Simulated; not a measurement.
SnO: single-point calculation

SnO (Pm, 4 atoms in the cell), computed with DFT PBE, scalar-relativistic, plane waves, PAW, no spin polarisation.

The structure derives from an entry of the Crystallography Open Database. It belongs to a series of runs on one base structure; here: atom 3 (O) moved by (-0.300, -0.600) A along x and z. Figures and captions count atoms from 1; the log counts them from 0 in places.

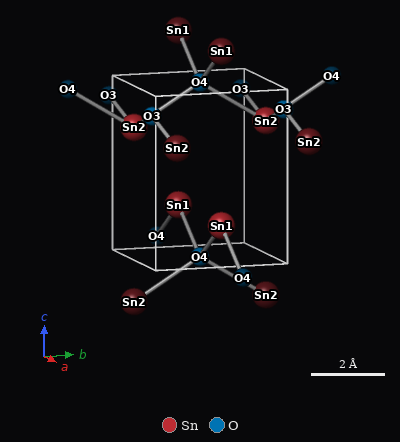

The input geometry (ball-and-stick view of the cell of the calculation, seen slightly off an axis; neighbours outside the cell are drawn fainter; atoms are numbered from 1 in the order of the input). An atom can appear more than once, as a periodic image. Near neighbours in the periodic cell (some may lie outside the picture): Sn has 2 O at 2.22 Å; Sn has 4 O at 1.69 to 2.27 Å; O has 2 Sn at 1.69 to 2.27 Å; O has 4 Sn at 2.22 Å.

Input:
```yaml
crystal:
  lattice:
    - [3.802, 0.0, 0.0]
    - [0.0, 3.802, 0.0]
    - [0.0, 0.0, 4.836]
  atoms:
    - { symbol: Sn, position: [0.0, 0.5, 0.2385] }
    - { symbol: Sn, position: [0.5, 0.0, 0.7615] }
    - { symbol: O, position: [-0.078905839, 0.0, -0.1240694789] }
    - { symbol: O, position: [0.5, 0.5, 0.0] }
basis:
  ecutwfc: 420
kpoints:
  mp_grid: { grid: [12, 12, 10] }
hamiltonian:
  xc: pbe
scf:
  occupations: { method: gaussian, width: 0.15 }
output:
  forces: true
  stress: true
  eigenvalues: true
  write_density: true
  write_potential: true
  elf: true
  volumetric_format: npy
```

Machine: 1 thread of Intel Xeon @ 2.50GHz (Skylake/Cascade Lake), 189 GiB of memory available, shared host.

Launch command:
```bash
dft run input.yaml --threads 1 --pin off --max-ram 2560MiB --backend cpu --events-out ev --progress --plain --runs-dir out
```

Output:
```
Engine: dft, x86_64-unknown-linux-gnu
Pseudopotentials: kind: paw
Pseudopotential: Sn, paw, valence charge 14, recommended cutoff 420 eV (normal), Sn.paw
Pseudopotential: O, paw, valence charge 6, recommended cutoff 420 eV (normal), O.paw
Functional definition: PBE
  parameter kappa = 0.804
  parameter beta = 0.06672455060314922
  exchange = pbe_x(kappa = kappa, mu = beta*pi^2/3)
  correlation = pbe_c(beta = beta)
Crystal: 4 atoms, lattice volume = 69.905 Å³
Basis set: ecut = 420 eV, 1361 PW (Γ), exchange–correlation on 54×54×72 points (8 copies of the dense FFT grid, shifted against one another)
Bands: 24, of which v1, the nominal top of the filled ones, is band 20 counted from 1 (19 counted from 0)
Symmetry: 2 space group operations
Space group: Pm (ITA 6), of the structure as read, at distance tolerance 4.1e-5 Å
k-points: 434 of 1440 (time reversal used)
Non-local potential: Sn, projectors of the file, l = 0: 2, l = 1: 2, l = 2: 2, l = 3: 2
Non-local potential: O, projectors of the file, l = 0: 2, l = 1: 2, l = 2: 1
PAW form: soft (Blöchl's): semilocal exchange-correlation on the pseudo side does not see the compensation charge
PAW one-centre angular grid: Sn, 590 points (default); XC on 64 Gauss nodes
PAW one-centre angular grid: O, 110 points (default); XC on 64 Gauss nodes
Initial density: superposition of atomic densities (neutral atoms: chi_scale 0, normalization atom), corrected by the library's trained network
Initial wavefunctions: pseudopotential atomic-orbital guess
Functional: x = pbe(κ = 0.804, μ = 0.2195149727645171), c = pbe(β = 0.06672455060314922)
SCF iter   1: F=—  HF=-13180.682276 eV  |F-HF|=—  |Δ(HF+E_count)|=         —  Δρ=3.52e-3  dr2=5.91e-3  ethr=1.77e-3  ⟨swp⟩=5.8  Hψ=47024  notcnv=0
preconditioner: auto → Kerker (q_TF=auto, 2.486 Å⁻¹)  [metal: Δε(μ)=0.121 eV  Ē_g=17.896 eV  σ=0.150 eV  W_gap=0.43  n_scr=18 (ndim 8)  ℏωp=28.1 eV  f_vac=0.010  D(μ)=0.30/eV (n_scr^D=0)]
SCF iter   2: F=—  HF=-13180.683436 eV  |F-HF|=—  |Δ(HF+E_count)|=   1.16e-3  Δρ=2.05e-3  dr2=1.92e-3  ethr=1.48e-5  ⟨swp⟩=2.5  Hψ=21563  notcnv=0
SCF iter   3: F=—  HF=-13180.683857 eV  |F-HF|=—  |Δ(HF+E_count)|=   4.21e-4  Δρ=1.06e-3  dr2=8.86e-4  ethr=4.80e-6  ⟨swp⟩=2.0  Hψ=14509  notcnv=0
SCF iter   4: F=—  HF=-13180.683784 eV  |F-HF|=—  |Δ(HF+E_count)|=   7.29e-5  Δρ=3.04e-4  dr2=6.73e-5  ethr=2.22e-6  ⟨swp⟩=2.0  Hψ=12639  notcnv=0
SCF iter   5: F=—  HF=-13180.683808 eV  |F-HF|=—  |Δ(HF+E_count)|=   2.42e-5  Δρ=1.03e-4  dr2=1.15e-5  ethr=1.68e-7  ⟨swp⟩=2.0  Hψ=13888  notcnv=0
SCF iter   6: F=—  HF=-13180.683809 eV  |F-HF|=—  |Δ(HF+E_count)|=   1.41e-6  Δρ=3.97e-5  dr2=1.29e-6  ethr=2.88e-8  ⟨swp⟩=2.0  Hψ=13716  notcnv=0
SCF iter   7: F=—  HF=-13180.683810 eV  |F-HF|=—  |Δ(HF+E_count)|=   4.25e-7  Δρ=3.33e-5  dr2=6.36e-7  ethr=3.22e-9  ⟨swp⟩=2.0  Hψ=15172  notcnv=0
SCF iter   8: F=-13180.683810 eV  HF=-13180.683810 eV  |F-HF|=1.91e-8  |Δ(HF+E_count)|=   9.64e-8  Δρ=7.32e-6  dr2=4.36e-8  ethr=2.50e-10  ⟨swp⟩=8.0  Hψ=75526  notcnv=0
SCF 1 converged in 8 iterations: F = -13180.683810 eV  dr2 = 4.36e-8
  greatest PAW one-centre occupation: 0.994 electrons in one spin orbital (limit 2), on the Sn atom at site 1 (counted from 0), in its partial waves of l = 2
SCF converged after 8 iterations
Free energy (F): -13180.683810 eV
Harris-Foulkes:  -13180.683810 eV  (|F-HF|=1.91e-8)
Internal energy: -13180.680353 eV  (E = F + TS)
E sigma→0 (E₀):  -13180.682081 eV
Entropy (-TS):   -0.003456 eV (-0.864 meV/atom)
Fermi energy:    9.952305 eV
--- Per-component energies (eV) ---
  E_band       = -187.398515
  E_kinetic    = 730.167270
  E_local      = -2710.726265  (includes V_loc(G=0)·N_el)
  E_nonlocal   = 34.101287
  E_hartree    = 1463.017400
  E_xc         = -913.611246
  E_vxc        = -381.559318  (∫ρ·V_xc dr)
  E_paw        = -8591.557269  (= ΣΔE_a)
  E_vpaw       = -785.420240  (= ΣTr[D̂ρ^β])
  E_aug_tail   = 0.004888  (compensation charges beyond the density's cutoff)
  E_ewald      = -3192.076418
  E_smearing   = -0.003456  (= −TS)
  E_closure    = -0.000000  (closes the sum)
  Σ components = -13180.683810   (vs F -13180.683810, Δ=0.00e0)
--- Forces (eV/Å), atoms counted from 1 ---
  atom   1  Sn     0.02417198     0.00000000     0.08072590
  atom   2  Sn   -10.63163627     0.00000000    -5.62019972
  atom   3  O     11.96720657     0.00000000     5.63320809
  atom   4  O     -1.35976357     0.00000000    -0.09369713
  max |Σ_I F_I| component: 3.71e-5 eV/Å
--- Stress (GPa, compression-positive) ---
       47.283921       0.000000      11.620773
        0.000000       2.021013       0.000000
       11.620771       0.000000       8.232436
  P = ⅓ Tr σ = 19.1791 GPa (191.791 kbar)
--- Band table (eV; the first three rows and the last of 434) ---
  k-point 0: bands = ["-13.2773", "-12.0626", "-11.8639", "-11.8472", "-11.8418", "-11.8288", "-11.4889", "-11.4019", "-11.3570", "-11.3381", "-9.8502", "-7.1204", "2.3335", "3.4472", "3.7052", "3.8734", "5.8346", "6.1745", "7.0847", "9.8141", "12.1570", "13.7676", "14.4430", "14.8262"]
  k-point 1: bands = ["-13.2770", "-12.0622", "-11.8635", "-11.8470", "-11.8414", "-11.8287", "-11.4897", "-11.4023", "-11.3573", "-11.3385", "-9.8462", "-7.1225", "2.0915", "3.4842", "3.8842", "4.0067", "5.8341", "6.1706", "7.0846", "9.7460", "12.0386", "13.5977", "14.4345", "14.7973"]
  k-point 2: bands = ["-13.2760", "-12.0613", "-11.8625", "-11.8466", "-11.8405", "-11.8284", "-11.4918", "-11.4036", "-11.3580", "-11.3395", "-9.8358", "-7.1279", "1.6839", "3.5214", "3.9131", "4.6449", "5.8445", "6.1654", "7.0850", "9.5088", "11.8177", "13.2367", "14.3129", "14.5775"]
  k-point 433: bands = ["-12.9281", "-12.1066", "-11.8800", "-11.8704", "-11.8652", "-11.7744", "-11.5095", "-11.4173", "-11.4112", "-11.3123", "-8.5433", "-8.2845", "0.6203", "1.7074", "4.3010", "4.6169", "6.1090", "6.6354", "8.0192", "8.9256", "11.1082", "12.2797", "13.7973", "14.3878"]
```

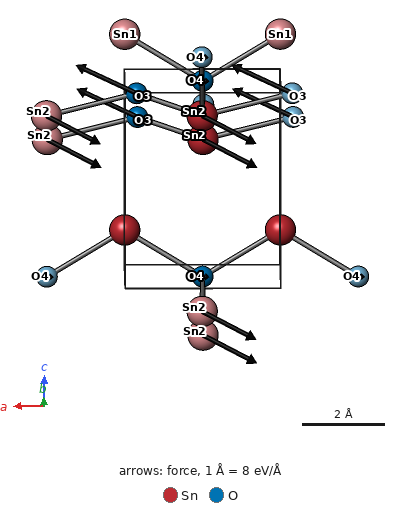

Forces on the atoms as black arrows (ball-and-stick view of the cell of the calculation, seen at an oblique angle; neighbours outside the cell are drawn fainter; atoms are numbered from 1 in the order of the input); the smallest are left out. The largest act on O3 (13.23 eV/Å); Sn2 (12.03 eV/Å). The geometry is not a stationary point of this energy.

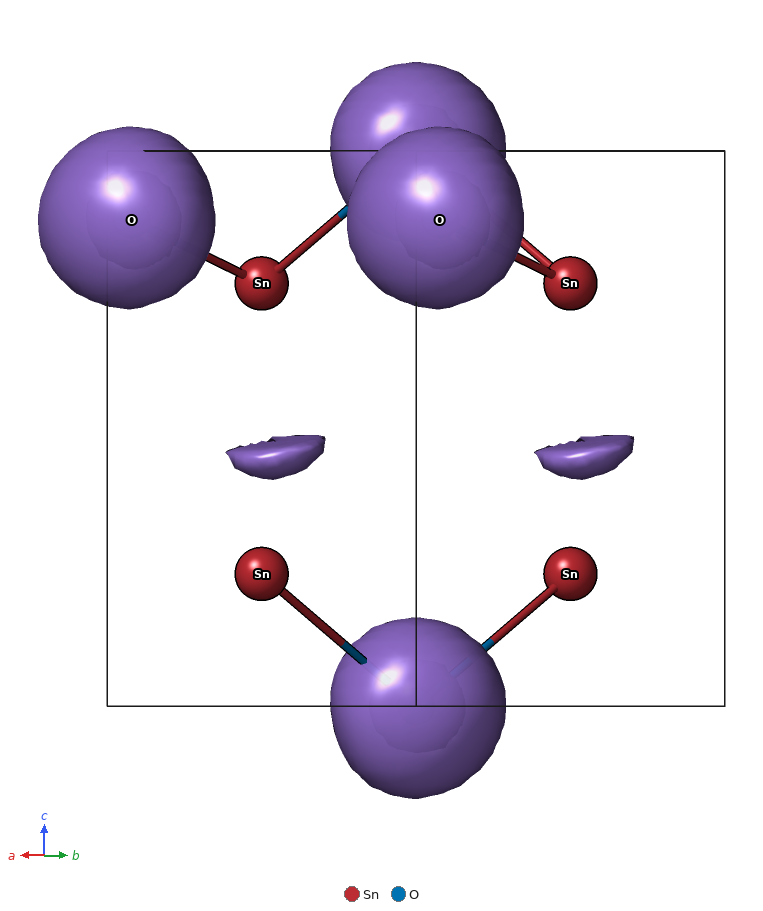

Isosurface of the ELF at 0.75 (purple), seen along [110]. Only the valence region is drawn (cores and ρ < 0.01 e/Å³ removed). Sticks mark near contacts. The outline is the cell set on symmetry axes. Profiles from the grid: Sn–O (1.69 Å): the ELF is about 0.25 at the midpoint; a polar contact without a shared pair, in a metal. The fields are those of the smooth PAW valence density.

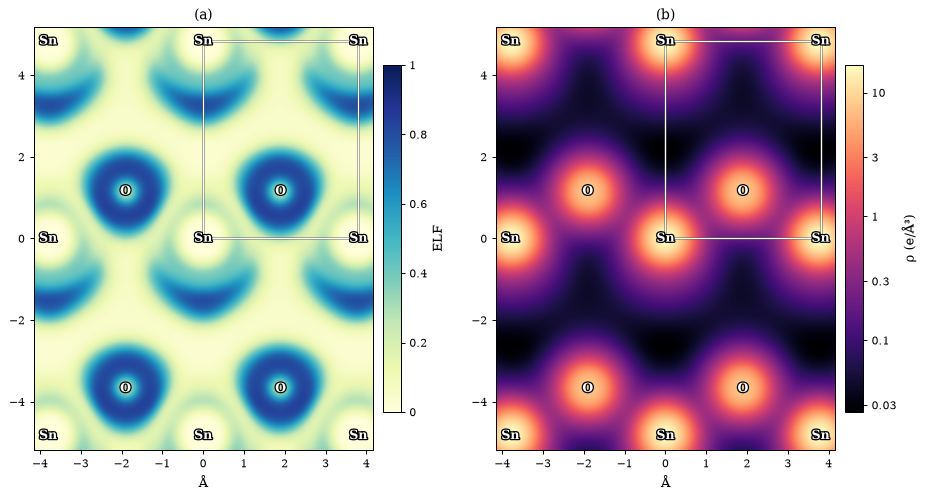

(a) ELF; (b) valence pseudo-density on the (100) plane of the conventional cell. Atoms in the plane: Sn and O. Away from the nuclei the density in this plane falls to 0.03 e/Å³ at its lowest.

Summary:

- outcome: converged
- space group (tolerance 0.01 Å): Pm (6)
- electrons treated: 40
- free energy: −13180.6838 eV
- Fermi energy: 9.952 eV
- gap on the k-point mesh: none (metallic)
- pressure: 19.18 GPa
- largest force (length of the vector): 13.227 eV/Å
- wall time: 2.7 min
- peak memory: 0.86 GiB
